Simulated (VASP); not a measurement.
# The band structure of GaN under strain

GaN, hexagonal, space group P6₃mc (No. 186), with a = 3.180 Å and c = 5.166 Å. Computed with PBEsol in VASP (10 × 10 × 6 k-points). Changes of the cell edges count from the unstrained cell. Each panel has its zero at its own valence-band top.

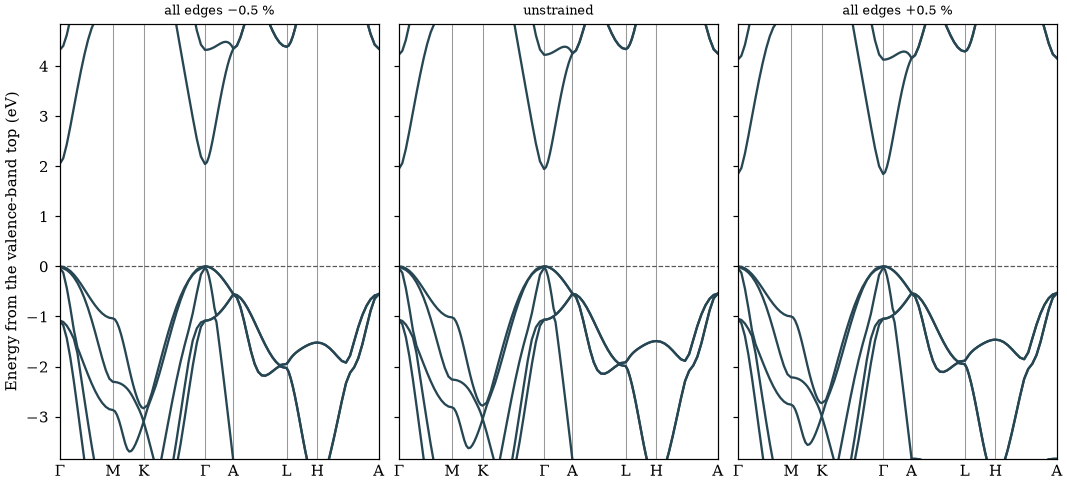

| cell | gap on the path (eV) | smallest vertical gap (eV) | valence top | conduction bottom |
| --- | --- | --- | --- | --- |
| all edges −0.5 % | 2.04 | 2.04 | Γ | Γ |
| unstrained | 1.94 | 1.94 | Γ | Γ |
| all edges +0.5 % | 1.84 | 1.84 | Γ | Γ |

The gap on this path is largest at all edges −0.5 %, 2.04 eV, and smallest at all edges +0.5 %, 1.84 eV. PBEsol as a rule gives too small a gap, so the measured one is probably larger.

Measured cost of the runs behind these results (VASP, SCF and bands, PBEsol, GaN, 4 atoms, k-mesh 10×10×6, cutoff 520 eV): 3 runs, 78 to 80 s each, on 4 MPI ranks of AMD EPYC 7R43 (Zen 3), shared host.
